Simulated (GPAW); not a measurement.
# KBiO3 (Pm-3m): the K K absorption edge, part 2 of 3

Aim: the near-edge shape at the K K edge of KBiO3 (Pm-3m), and what the core hole does to it.

GPAW 26.7.0; X-ray absorption from dipole matrix elements to empty bands, plane-wave PAW LDA.

So far. Step 2 (The field without a hole): The mesh shows no gap, so the system is treated as a metal and the core electron is put at the Fermi level (neutral cell). Step 3 (Spectrum without a core hole, K atom 2): Main maxima below 30 eV (height): 12.9 eV (4.22), 17.9 eV (0.95) and 25.6 eV (1.50). A K edge sees empty p states on the absorber.

**5. Spectrum with XCH, K atom 2**

The holes are 7.4 Å apart. In GPAW the data set carries the hole's charge, so charge=0 means a charged cell and charge=-1 a neutral one. The excited electron is kept in the cell, where it fills the lowest empty states and screens the hole. After the field has converged, empty bands are computed with the density fixed and the dipole matrix elements are summed.

Input file xas.py:

```python
import numpy as np
from ase import Atoms
from ase.parallel import parprint, paropen
from gpaw import GPAW, PW, FermiDirac, Mixer, MixerDif, setup_paths
from gpaw.test import gen
setup_paths.insert(0, '.')
gen('K', name='fch1s', xcname='LDA', corehole=(1, 0, 1), write_xml=True)
from gpaw.mpi import world
world.barrier()

atoms = Atoms('Bi4K4O12',
    cell=[[4.284204, 4.284204, 4.284204],
     [-4.284204, 4.284204, -4.284204],
     [-4.284204, 4.284204, 4.284204]],
    scaled_positions=[[0.5, 0, 0],
     [0, 0.5, 0],
     [0.5, 0.5, 0.5],
     [0, 0, 0.5],
     [0, 0, 0],
     [0.5, 0.5, 0],
     [0, 0.5, 0.5],
     [0.5, 0, 0.5],
     [0.25, 0, 0.25],
     [0.75, 0.5, 0.25],
     [0.25, 0.5, 0.75],
     [0.75, 0, 0.75],
     [0.25, 0.75, 0],
     [0.75, 0.25, 0],
     [0.25, 0.25, 0.5],
     [0.75, 0.75, 0.5],
     [0.5, 0.25, 0.75],
     [0, 0.75, 0.75],
     [0.5, 0.75, 0.25],
     [0, 0.25, 0.25]],
    pbc=True)
atoms.calc = calc = GPAW(legacy_gpaw=True, mode=PW(500), xc='LDA', setups={4: 'fch1s'},
    kpts={'size': (4, 4, 4), 'gamma': True}, occupations=FermiDirac(0.1),
    charge=-1, mixer=Mixer(0.1, 5, 50), maxiter=150,
    convergence={'density': 0.0001}, txt='scf.txt')
energy = atoms.get_potential_energy() + calc.get_reference_energy()
ef = calc.get_fermi_level()
out = dict(energy=energy, fermi=ef, forces=atoms.get_forces().tolist())
parprint(f'all-electron energy {energy:.4f} eV, Fermi level {ef:.4f} eV')
ev = np.array([[calc.get_eigenvalues(k, s) for k in range(len(calc.get_ibz_k_points()))] for s in range(calc.get_number_of_spins())])
out['homo'], out['lumo'], out['counts'] = ev[ev < ef].max(), ev[ev > ef].min(), sorted(set((ev < ef).sum((0, 2)).tolist()))
out['filled'] = (ev[:, 0] < ef).sum(1).tolist()

from ase.units import Ha
from gpaw.xas import dipole_matrix_elements
nb = int(calc.get_number_of_electrons() / 2) + 189
top, nb = nb, nb + 8 + nb // 12
nscf = calc.fixed_density(kpts={'size': (5, 5, 5), 'gamma': True}, nbands=nb,
    convergence={'bands': top, 'eigenstates': 1e-5}, maxiter=60, txt='nscf.txt')
cell = atoms.cell.array
ops = [cell.T @ U.T @ np.linalg.inv(cell.T) for U in nscf.wfs.kd.symmetry.op_scc]
E = np.arange(-6, 34, 0.1)
fwhm = np.interp(E, [4, 25], [0.9, 3.5])
Y, X, zero, highest = 0, 0, 1e9, 1e9
for spin in range(nscf.get_number_of_spins()):
    wfs = nscf.wfs
    A = dipole_matrix_elements(wfs.setups[4])
    eps = np.zeros((wfs.kd.nibzkpts, nb))
    d = np.zeros((3, A.shape[1], wfs.kd.nibzkpts, nb), complex)
    for kpt in wfs.kpt_u:
        if kpt.s == spin and 4 in kpt.P_ani:
            eps[kpt.k] = kpt.eps_n * Ha
            d[:, :, kpt.k] = (kpt.weight * wfs.nspins / 2) ** 0.5 * np.inner(A, kpt.P_ani[4])
    world.sum(eps)
    world.sum(d)
    T = np.einsum('amkn,bmkn->abkn', d, d.conj()).real
    T = sum(np.einsum('ai,ijkn,bj->abkn', R, T, R) for R in ops) / len(ops)
    empty = eps > ef
    zero, highest = min(zero, eps[empty].min()), min(highest, eps[:, top - 1].min())
    lines = [(eps, T, empty)] if spin == 0 else lines + [(eps, T, empty)]
for eps, T, empty in lines:
    f = np.einsum('aakn->akn', T).reshape(3, -1)
    x = eps.ravel() - zero
    w = np.interp(x, E, fwhm) / 2.35482
    g = np.exp(-0.5 * ((E[:, None] - x) / w) ** 2) / (w * (2 * np.pi) ** 0.5)
    Y = Y + (f * empty.ravel()) @ g.T
    X = X + (f * ~empty.ravel()) @ g.T
out.update(E=E.round(2).tolist(), xas=Y.tolist(), xes=X.tolist(), zero=zero, valid=highest - zero, nk=len(eps), nb=nb)
for i in range(0, len(E), 10):
    parprint(f'{E[i]:7.2f}', *(f'{v:10.3e}' for v in Y[:, i]))
import json
with paropen('out.json', 'w') as f:
    json.dump(out, f)
```

Started as:

```console
OMP_NUM_THREADS=1 mpirun -n 4 gpaw python xas.py
```

Numbers of over 12 decimals in the logs are rounded to 6 here.

Log:

```text
Input parameters:
  charge: -1
  convergence: {density: 0.0001}
  kpts: {gamma: True,
         size: (4, 4, 4)}
  maxiter: 150
  mixer: {backend: pulay,
          beta: 0.1,
          method: separate,
          nmaxold: 5,
          weight: 50}
  mode: {ecut: 500.0,
         name: pw}
  occupations: {fixmagmom: False,
                name: fermi-dirac,
                width: 0.1}
  setups: {4: fch1s}

Initialize ...

[... PAW data sets ...]

Reference energy: -2424231.778366  # eV

Spin-paired calculation

[... convergence settings ...]
Symmetries present (total): 48
  [... symmetry matrices ...]

64 k-points: 4 x 4 x 4 Monkhorst-Pack grid + [1/8,1/8,1/8]
8 k-points in the irreducible part of the Brillouin zone
       k-points in crystal coordinates                weights
   0:     0.00000000    0.00000000    0.00000000          1/64
   1:     0.25000000    0.00000000    0.25000000         12/64
   2:     0.25000000    0.25000000   -0.25000000          2/64
   3:     0.25000000    0.25000000    0.25000000          6/64
   4:     0.50000000    0.25000000    0.00000000         24/64
   5:     0.50000000    0.50000000    0.00000000          6/64
   6:     0.50000000    0.50000000    0.25000000         12/64
   7:     0.50000000    0.50000000    0.50000000          1/64

Wave functions: Plane wave expansion
  Cutoff energy: 500.000 eV
  Number of coefficients (min, max): 7958, 8007
  Pulay-stress correction: 0.000000 eV/Ang^3 (de/decut=0.000000)
  Using FFTW library
  Wavefunction extrapolation:
    Improved wavefunction reuse through dual PAW basis

Occupation numbers: Fermi-Dirac:
  width: 0.1000  # eV

Eigensolver
   Davidson(niter=2)

Densities:
  Coarse grid: 40*40*40 grid
  Fine grid: 80*80*80 grid
  Total Charge: 0.000000

Density mixing:
  Method: separate
  Backend: pulay
  Linear mixing parameter: 0.1
  old densities: 5
  Width of damping distribution: 1.1
  Damping of long wavelength oscillations: 50

[... Hamiltonian set-up ...]
Number of atoms: 20
Number of atomic orbitals: 104
Number of bands in calculation: 104
Number of valence electrons: 169
Bands to converge: occupied

... initialized

Initializing position-dependent things.

Density initialized from atomic densities
Creating initial wave functions:
  104 bands from LCAO basis set

                           O

                      O
                       O  K
                 O    Bi   O

                    O          O
           O       Bi O O     Bi
               K          K
                   O

                    O  K
                   Bi

Atomic positions and initial magnetic moments

Positions:
   0 Bi     2.142102    2.142102    2.142102    ( 0.0000,  0.0000,  0.0000)
   1 Bi    -2.142102    2.142102   -2.142102    ( 0.0000,  0.0000,  0.0000)
   2 Bi    -2.142102    6.426306    2.142102    ( 0.0000,  0.0000,  0.0000)
   3 Bi    -2.142102    2.142102    2.142102    ( 0.0000,  0.0000,  0.0000)
   4 K      0.000000    0.000000    0.000000    ( 0.0000,  0.0000,  0.0000)
   5 K      0.000000    4.284204    0.000000    ( 0.0000,  0.0000,  0.0000)
   6 K     -4.284204    4.284204    0.000000    ( 0.0000,  0.0000,  0.0000)
[...]
17 O     -6.426306    6.426306   -0.000000    ( 0.0000,  0.0000,  0.0000)
  18 O     -2.142102    6.426306    0.000000    ( 0.0000,  0.0000,  0.0000)
  19 O     -2.142102    2.142102    0.000000    ( 0.0000,  0.0000,  0.0000)

Unit cell:
           periodic     x           y           z      points  spacing
  1. axis:    yes    4.284204    4.284204    4.284204    40     0.1515
  2. axis:    yes   -4.284204    4.284204   -4.284204    40     0.1515
  3. axis:    yes   -4.284204    4.284204    4.284204    40     0.1515

  Lengths:   7.420459   7.420459   7.420459
  Angles:   70.528779  70.528779 109.471221

Effective grid spacing dv^(1/3) = 0.1700

iter:   1  -139.305076
iter:   2  -133.384720   -0.91  -0.99
iter:   3  -127.711000   -0.88  -1.11
iter:   4  -127.677416   -1.33  -1.41
iter:   5  -127.100630   -1.95  -1.75
iter:   6  -127.120109   -3.13  -2.21
iter:   7  -127.060250c  -2.99  -2.24
iter:   8  -127.057198c  -4.39  -2.66
iter:   9  -127.056516c  -4.15  -2.83
iter:  10  -127.056364c  -5.20  -3.14
iter:  11  -127.056311c  -4.97  -3.40
iter:  12  -127.056143c  -5.26  -3.39
iter:  13  -127.056096c  -6.70  -3.77
iter:  14  -127.056006c  -6.13  -3.85
iter:  15  -127.056030c  -6.81  -3.98
iter:  16  -127.056033c  -7.94c -4.41c

Converged after 16 iterations.

Dipole moment: (-0.000000, 0.000000, -0.000000) |e|*Ang

Energy contributions relative to reference atoms: (reference = -2424231.778366)

Kinetic:       +104.042913
Potential:      -84.723901
External:        +0.000000
XC:            -135.208673
Entropy (-ST):   -0.138464
Local:          -11.097140
SIC:             +0.000000
--------------------------
Free energy:   -127.125265
Extrapolated:  -127.056033

Showing only first 2 kpts
 Kpt  Band  Eigenvalues  Occupancy
  0    82      3.54808    1.73435
  0    83      3.54808    1.73435
  0    84      3.63138    1.47893
  0    85      6.97979    0.00000

  1    82      3.39283    1.93717
  1    83      3.45577    1.88527
  1    84      3.52243    1.78807
[...]
Fermi level: 3.73570

No gap
No difference between direct/indirect transitions

Forces in eV/Ang:
  0 Bi    0.00000    0.00000    0.00000
  1 Bi   -0.00000    0.00000   -0.00000
  2 Bi    0.00000    0.00000   -0.00000
  3 Bi    0.00000    0.00000   -0.00000
  4 K     0.00000   -0.00000    0.00000
  5 K    -0.00000    0.00000   -0.00000
  6 K     0.00000    0.00000   -0.00000
[...]
17 O    -0.39892    0.39892    0.00000
 18 O     0.39892    0.39892    0.00000
 19 O     0.39892   -0.39892    0.00000
Scalar-relativistic atomic LDA calculation for K (Potassium, Z=19)
Core hole in 1s state (1s occupation: 1.0)
600 radial gridpoints.
|------------------------------------------------|
|------------------------------------------------|
[... the atom generator's iteration count ...]

Energy contributions:
-------------------------
Kinetic:     +469.366302
XC:           -26.651020
Potential:   -910.221085
-------------------------
Total:       -467.505804

state      eigenvalue         ekin         rmax
-----------------------------------------------
1s^1.0 :  -137.009401   178.002510        0.053
2s^2.0 :   -14.952275    30.996296        0.308
2p^6.0 :   -12.557947    30.837461        0.248
3s^2.0 :    -1.923222     6.111175        1.010
3p^6.0 :    -1.291340     5.210461        1.046
4s^1.0 :    -0.332521     0.861316        3.154
-----------------------------------------------
(units: Bohr and Hartree)

Generating PAW setup
Kinetic energy of the core from tauc = 426.649692
Cutoffs:
rc(s)=2.120
rc(p)=2.090
rc(d)=1.770
rc(vbar)=2.070
rc(comp)=2.090
rc(nct)=2.120

Kinetic energy of the core states: 425.019867
Charge: 1.0
Core electrons: 9.0
Valence electrons: 9.0
Pseudo-core charge: 0.000157
Shape function alpha=2.289
Pseudo-electron charge 6.225162
state    eigenvalue         norm
--------------------------------
3s(2) :    -1.923222     0.851849
4s(1) :    -0.332521     0.979351
3p(6) :    -1.291340     0.590326
*p    :    -0.291340
*d    :     0.000000
--------------------------------

Diagonalizing with gridspacing h=0.050

state   all-electron     PAW
-------------------------------
3s:      -1.923222    -1.923900
3p:      -1.291340    -1.292876
*d:                   -0.316348
*f:                   -0.033378
-------------------------------
all-electron energy -2424358.8344 eV, Fermi level 3.7357 eV
[...]
31.00  1.076e-06  1.076e-06  1.076e-06
  32.00  1.080e-06  1.080e-06  1.080e-06
  33.00  1.105e-06  1.105e-06  1.105e-06
```

Wall time 5.1 min (4 MPI ranks of Arm Neoverse V2, shared host); peak memory 0.57 GiB; 21 min of CPU time.

The K K spectrum, K atom 2, excited-electron core hole (neutral cell) (energy from the lowest empty level; intensity scaled to a mean of 1 over the first 20 eV):

```csv
E (eV),intensity
-2.0,0.00
-0.5,0.00
1.0,0.00
2.5,0.00
4.0,0.00
5.5,0.19
7.0,1.43
8.5,2.09
10.0,3.75
11.5,2.41
13.0,0.83
14.5,0.35
16.0,0.64
17.5,0.68
19.0,0.71
20.5,0.80
22.0,1.04
23.5,1.50
25.0,1.53
26.5,1.31
28.0,1.37
29.5,1.40
31.0,1.35
```

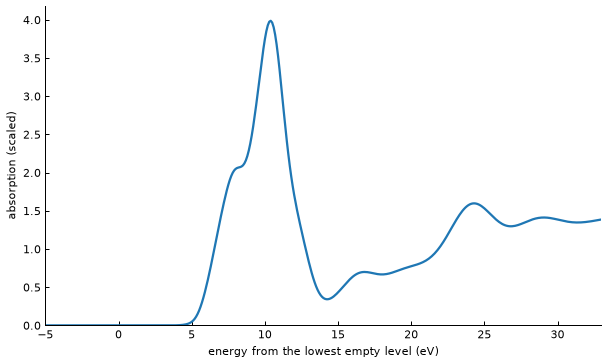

The K K edge, K atom 2, excited-electron core hole (neutral cell): main maxima at 10.4 and 24.3 eV.

Main maxima below 30 eV (height): 10.4 eV (3.99) and 24.3 eV (1.60). 

The total-energy difference is 3608.35 eV. One term is added: -19.73 eV, since the hole is spin-paired here and a spin-polarised one costs that much less in the free atom (computed apart). The photon energy is then 3588.62 eV. The tabulated edge of the element is 3608.4 eV. The functional leaves an error in such absolute values: in the free atom LDA prices this hole 11.1 eV below PBE (computed apart), and PBE is itself good to a few eV.

**6. Cell without a hole, the energy reference**

The cell and mesh change for the next run, so it gets a reference energy of its own.

Input file scf.py:

```python
import numpy as np
from ase import Atoms
from ase.parallel import parprint, paropen
from gpaw import GPAW, PW, FermiDirac, Mixer, MixerDif, setup_paths
from gpaw.test import gen
setup_paths.insert(0, '.')
gen('K', name='nch1s', xcname='LDA', corehole=(1, 0, 0), write_xml=True)
from gpaw.mpi import world
world.barrier()

atoms = Atoms('BiKO3',
    cell=[[4.284204, 0, 0],
     [0, 4.284204, 0],
     [0, 0, 4.284204]],
    scaled_positions=[[0.5, 0.5, 0.5],
     [0, 0, 0],
     [0, 0.5, 0.5],
     [0.5, 0, 0.5],
     [0.5, 0.5, 0]],
    pbc=True)
atoms.calc = calc = GPAW(legacy_gpaw=True, mode=PW(500), xc='LDA', setups={1: 'nch1s'},
    kpts={'size': (6, 6, 6), 'gamma': True}, occupations=FermiDirac(0.1),
    charge=0, mixer=Mixer(0.1, 5, 50), maxiter=150,
    convergence={'density': 0.0001}, txt='scf.txt')
energy = atoms.get_potential_energy() + calc.get_reference_energy()
ef = calc.get_fermi_level()
out = dict(energy=energy, fermi=ef, forces=atoms.get_forces().tolist())
parprint(f'all-electron energy {energy:.4f} eV, Fermi level {ef:.4f} eV')
ev = np.array([[calc.get_eigenvalues(k, s) for k in range(len(calc.get_ibz_k_points()))] for s in range(calc.get_number_of_spins())])
out['homo'], out['lumo'], out['counts'] = ev[ev < ef].max(), ev[ev > ef].min(), sorted(set((ev < ef).sum((0, 2)).tolist()))
out['filled'] = (ev[:, 0] < ef).sum(1).tolist()
import json
with paropen('out.json', 'w') as f:
    json.dump(out, f)
```

Started as:

```console
OMP_NUM_THREADS=1 mpirun -n 4 gpaw python scf.py
```

Log:

```text
Input parameters:
  convergence: {density: 0.0001}
  kpts: {gamma: True,
         size: (6, 6, 6)}
  maxiter: 150
  mixer: {backend: pulay,
          beta: 0.1,
          method: separate,
          nmaxold: 5,
          weight: 50}
  mode: {ecut: 500.0,
         name: pw}
  occupations: {fixmagmom: False,
                name: fermi-dirac,
                width: 0.1}
  setups: {1: nch1s}

Initialize ...

[...]
3s(2) :    -1.292727     0.968078
4s(1) :    -0.089213     0.996153
3p(6) :    -0.692304     0.721542
*p    :     0.307696
*d    :     0.000000
--------------------------------

Diagonalizing with gridspacing h=0.050

state   all-electron     PAW
-------------------------------
3s:      -1.292727    -1.293301
3p:      -0.692304    -0.693571
*d:                    0.006385
*f:                    0.053587
-------------------------------
all-electron energy -606991.8255 eV, Fermi level 3.2805 eV
[key lines of the parts left out:]
Converged after 15 iterations.
Dipole moment: (0.000000, 0.000000, 0.000000) |e|*Ang
Free energy:    -29.114068
Fermi level: 3.28052
```

It took 7.7 s on 4 MPI ranks; peak memory 0.19 GiB.

(Part 2 of 3 ends here.)

[Banner, clock and machine lines of the logs are left out without a mark of their own.]

[Logs are printed without paths, hosts, clocks, repeated set-up lines and the standing remarks that a program may print on its own settings, such as how far it seeks lower states.]

[Hosts, paths, dates, database ids (printed as entryN), source tags and the programs' standing remarks are cut or masked in the printed files.]

[Lists of maxima count a maximum above −3 eV only where it reaches 4 % of the highest in the window and stands out from its surroundings by 2 % of it (1.5 % where it reaches 55 %); shoulders and weaker maxima are passed over, and of the rest the first, up to two pre-edge ones and the few strongest are named.]
